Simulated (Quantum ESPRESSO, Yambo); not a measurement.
# BeTe (F-43m): Bethe-Salpeter spectra with Yambo, part 3 of 3

Wanted: excitons and ε₂ of BeTe (F-43m), with cost.

Quantum ESPRESSO 7.5 and Yambo 5.3.0; PBE and many-body steps on it, plane waves. Known limits of the many-body steps: not at the basis limit; no spin-orbit coupling in some runs; coarse k mesh; bindings not settled in the k mesh.

So far. Step 8 (Empty states on the mesh, 6×6×6 mesh, 48 bands): On this mesh the gap is 1.734 eV. Step 10 (k mesh (6×6×6)): The lowest state lies at 4.108 eV, 0.249 eV under the direct gap.

### Step 11. Spectrum in a wider window

Level of this step: Bethe-Salpeter equation on PBE with a scissors shift with spin-orbit coupling, plane waves, norm-conserving pseudopotentials (Yambo).

Input file bse6.in:

```
optics
bss
bse
em1s
dipoles
rim_cut
RandQpts= 1000000
RandGvec= 1 RL
Chimod= "HARTREE"
BSKmod= "SEX"
BSEmod= "resonant"
BSSmod= "h"
BSENGexx= 20 Ry
BSENGBlk= 4 Ry
% BSEQptR
 1 | 1 |
%
% BSEBands
 23 | 36 |
%
% BEnRange
 0 | 9 | eV
%
% BDmRange
 0.1 | 0.1 | eV
%
BEnSteps= 181
% BLongDir
 1 | 0 | 0 |
%
% BndsRnXs
 21 | 48 |
%
NGsBlkXs= 4 Ry
% LongDrXs
 1 | 1 | 1 |
%
% KfnQP_E
 1.038 | 1.0 | 1.0 |
%
BSHayTrs= -0.02
FFTGvecs= 40 Ry
```

The run is started by

```sh
$ OMP_NUM_THREADS=2 mpirun -n 2 yambo -F bse6.in -J bse6,bse5_W -C bse6 > bse6.log
```

The log of the run:

```text
 Yambo, version 5.3.0

 [02] CORE Variables Setup
 =========================

  [... cell, symmetries and grids as in the set-up ...]

  [02.05] Energies & Occupations
  ==============================

  [X] === General ===
  [X] Electronic Temperature                        :  0.000000  0.000000 [eV K]
  [X] Bosonic    Temperature                        :  0.000000  0.000000 [eV K]
  [X] Finite Temperature mode                       : no
  [X] El. density                                   :  0.61673E+24 [cm-3]
  [X] Fermi Level                                   :  8.737735 [eV]

  [X] === Gaps and Widths ===
  [X] Conduction Band Min                           :  1.734287 [eV]
  [X] Valence Band Max                              :  0.000000 [eV]
  [X] Filled Bands                                  :  28
  [X] Empty Bands                                   :   29   48
  [X] Direct Gap                                    :  3.319578 [eV]
  [X] Direct Gap localized at k                     :  1
  [X] Indirect Gap                                  :  1.734287 [eV]
  [X] Indirect Gap between kpts                     :   1  13
  [X] Last valence band width                       :  3.200663 [eV]
  [X] 1st conduction band width                     :  2.453998 [eV]

 [03] Transferred momenta grid and indexing
 ==========================================

 IBZ Q-points                                      :  16
 BZ  Q-points                                      :  216

 K/Q-points units:
 rlu = crystal or reduced units; cc = cartesian coordinates; iku = interal k-units

 Q [ 1]         [rlu]:  0.000000  0.000000  0.000000
 Q [ 2]         [rlu]: -0.51995E-17 -0.51995E-17  0.16667
 Q [ 3]         [rlu]: -0.10399E-16 -0.10399E-16  0.33333
[...]
[K+QP] Last valence band width                    :  3.200663 [eV]
  [K+QP] 1st conduction band width                  :  2.453998 [eV]

  [coarse-grid] Minimum Bare Gap        [ev]:  1.734287
  [coarse-grid] Minimum Gap Correction  [ev]:  1.038000

  Eqp @ K [ 1]
  -159.0260 -159.0260 -115.8425 -115.8425 -106.1346 -106.1346 -106.1346 -106.1346
  -100.6697 -100.6697  -37.3112  -37.3112  -37.3112  -37.3112  -35.8537  -35.8537
  -35.84585 -35.84585 -35.84585 -35.84585 -12.46975 -12.46975  -0.93533  -0.93533
[...]
Eqp @ K [ 2]
[...]
Eqp @ K [ 3]
[...]
Eqp @ K [ 8]
[...]
Eqp @ K [ 9]
[...]
[... 29 further rows ...]
    7.98631   8.06129   8.33705   8.46125  11.68701  11.73371  12.24491  12.71067
   13.77506  13.77790  14.51414  14.79691  17.84633  17.86169  17.95881  17.97715

 [06] Dipoles
 ============

  [06.01] Setup: observables and procedures
  =========================================

  [WARNING] [r,Vnl^pseudo] included in position and velocity dipoles.

  [WARNING] In case H contains other non local terms, these are neglected

 [07] Static Dielectric Matrix
 =============================

    [08.01.05.02] Main kernel loop
    ==============================

    [08.01.05.03] Wave-Function Phases
    ==================================

    [BSE] WF phases found       :  55.07812 [o/o]

   [08.01.06] BSE solver(s) @q1
   ============================

   [08.01.07] Haydock Solver in the optics basis @q1 using the hermitian scheme
   ============================================================================

   Accuracy (requested)      : -0.020000 [o/o]

   [WARNING] [EPS_extend] Possible inaccuracy in the EPS prolungation

   [WARNING] [EPS_extend] Possible inaccuracy in the EPS prolungation

   [WARNING] [EPS_extend] Possible inaccuracy in the EPS prolungation

[...]
[WARNING] [EPS_extend] Possible inaccuracy in the EPS prolungation

   [WARNING] [EPS_extend] Possible inaccuracy in the EPS prolungation
   Iterations                :   97

 [11] Game Over & Game summary
```

Numbers from this step:

```yaml
transitions_in_the_window: 10368
direct_gap_of_the_transition_levels: 4.358 eV
```

The ε₂ has structure finer than the step of the table below, so its rows give means over 0.5 eV, whole bins alone (the curve runs from 0 to 9 eV). Peaks (eV: height): BSE 4.20: 19.0, 5.05: 27.9, 5.30: 30.2; no electron-hole interaction 5.95: 47.8.

Field along x; broadening 0.1 eV; transition window only. Limits: finite bands, cutoff and mesh; exciton not shown settled in the k mesh. ε₂ against photon energy; means over each step:

| photon energy (eV) | BSE | no electron-hole interaction |
| --- | --- | --- |
| 0.5 | 0.0811 | 0.0591 |
| 1.0 | 0.103 | 0.0722 |
| 1.5 | 0.135 | 0.0904 |
| 2.0 | 0.186 | 0.117 |
| 2.5 | 0.276 | 0.159 |
| 3.0 | 0.467 | 0.232 |
| 3.5 | 1.07 | 0.388 |
| 4.0 | 8.86 | 1.02 |
| 4.5 | 18.7 | 6.02 |
| 5.0 | 25.1 | 10.7 |
| 5.5 | 24.4 | 18.2 |
| 6.0 | 5.73 | 30.1 |
| 6.5 | 5.70 | 7.77 |
| 7.0 | 4.30 | 7.39 |
| 7.5 | 5.57 | 6.02 |
| 8.0 | 6.11 | 9.29 |
| 8.5 | 3.29 | 7.70 |

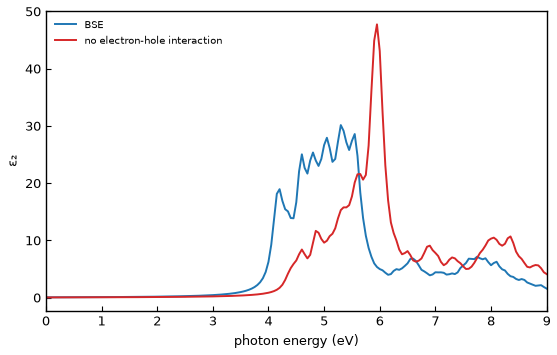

ε₂ against photon energy.

### Step 12. The runs together

| run | mesh | transitions | broadening (eV) | direct gap (eV) | lowest state (eV) | binding (eV) | mesh cell's term (eV) | tallest peak (eV) | height |
| --- | --- | --- | --- | --- | --- | --- | --- | --- | --- |
| excitons | 4×4×4 | 2304 | 0.1 | 4.358 | 4.025 | 0.333 | 0.317 | 5.55 | 42.8 |
| k mesh (6×6×6) | 6×6×6 | 3456 | 0.1 | 4.358 | 4.108 | 0.249 | 0.260 | 5.30 | 28.5 |
| spectrum in a wider window | 6×6×6 | 10368 | 0.1 | 4.358 | - | - | - | 5.30 | 30.2 |

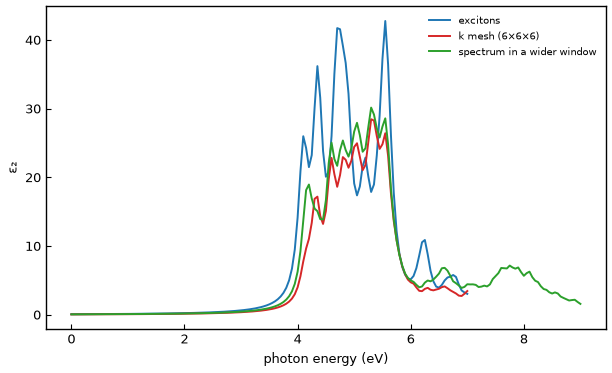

The spectra of the runs.

### Step 13. Summary of results

```
excitons                   : lowest state 4.025 eV (not settled in the k mesh)
k mesh (6×6×6)             : lowest state 4.108 eV (not settled in the k mesh)
spectrum in a wider window : tallest peak 5.3 eV
```

What this shows: On the 4×4×4 mesh the lowest exciton lies at 4.025 eV, 0.333 eV below the direct gap; one cell of the mesh carries a screened Coulomb term of 0.32 eV, so this binding is not shown settled. That state is dark or weak; the first strong one lies at 4.043 eV. Bindings below are those of the lowest state. k mesh (6×6×6), against «excitons (4×4×4)»: the lowest state moves by +0.083 eV (keys changed: BSEBands, the mesh and the band window). Spectrum in a wider window, against «k mesh (6×6×6)»: the tallest peak stays (keys changed: BSEBands, BSSmod, BSHayTrs, BEnRange, BEnSteps and the band window). Lines within a few meV of each other can be one level split by numerical noise, or distinct levels. Screening is static and electronic alone, and only transitions inside the band window count. The 4×4×4 mesh is coarse for this cell, which bears on the long-range parts of exchange and screening.

[Paths, hosts, dates, memory and timing lines, banners, echoed tables and standing remarks are left out of the program output.]

[Logs are printed without paths, hosts, clocks, repeated set-up lines and the standing remarks that a program may print on its own settings, such as how far it seeks lower states.]

[Runs of the session that timed out or met a known fault of the program may be left out.]

[Hosts, paths, dates, database ids (printed as entryN), source tags and the programs' standing remarks are cut or masked in the printed files.]
